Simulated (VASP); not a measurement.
# CdSe: density of states

CdSe (space group F4̄3m, No. 216); a = 6.190 Å. Calculated in VASP with the PBE functional (9 × 9 × 9 k-points). The cell was relaxed with PBE. Zero is the top of the valence band.

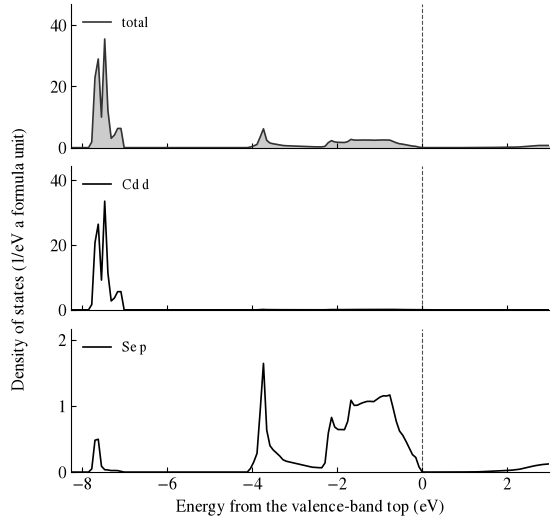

A gap of 0.50 eV parts the filled from the empty states on this mesh. The filled states reach without a break from zero down to about −4.0 eV and hold 6 electrons a formula unit; taken together they are mainly Se p (about 40 %). Below them, between −7.8 and −7.1 eV, lie states for 10 electrons: almost all Cd d. PBE puts such filled d levels too high, by one to three eV. The run's other 2 electrons a formula unit lie deeper. Gaps from PBE tend to fall short of measured ones. Just above the gap the states are so sparse that the curve seems empty up to about 2.3 eV. The curves by orbital and the shares of the total count only what lies inside spheres round the atoms; the rest lies between them. The run leaves out spin–orbit coupling, which splits some of these states by up to a few tenths of an eV. CdSe usually takes another structure.

Run time: 16 s on 2 MPI ranks of Intel Xeon Platinum 8259CL at 2.50GHz (Skylake/Cascade Lake), shared host (VASP, SCF and DOS, PBE, CdSe, 2 atoms, k-mesh 9×9×9, cutoff 400 eV).
